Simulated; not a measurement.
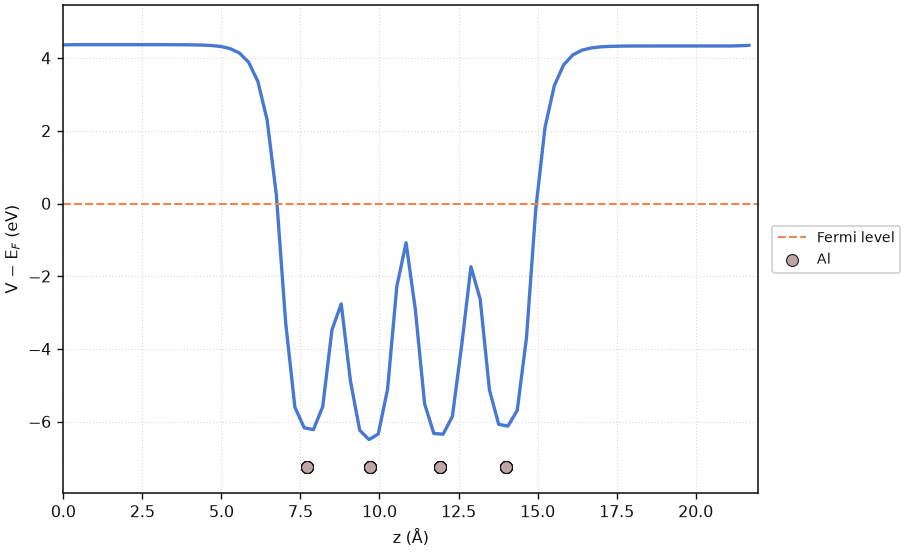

Plane-averaged electrostatic potential energy of an electron across the slab; circles at the bottom mark the heights of the atoms (positions after relaxation).

Structure: a (100) slab cut from Al (Fm-3m), 36 atoms in the cell.

DFT PBE+D3(BJ), scalar-relativistic, plane waves, PAW, no spin polarisation, 3×3×1 k mesh, 420 eV cutoff.

### Read off the work function of each face.

The work function is 4.34 eV on the top face and 4.37 eV on the bottom face. The two vacuum levels nearly agree, so the slab has next to no dipole along its normal.

### How thick are slab and vacuum?

The outermost atoms are 6.3 Å apart, which leaves 15.7 Å of vacuum in a cell 22.0 Å high.

Timing: a run of the PBE+D3(BJ) relaxation behind this (36 atoms in its input) took 46 s of wall time on 4 threads of Intel Xeon Platinum 8488C (Sapphire Rapids), with a peak memory of 2.2 GiB. The host was shared, and the program was a development build.
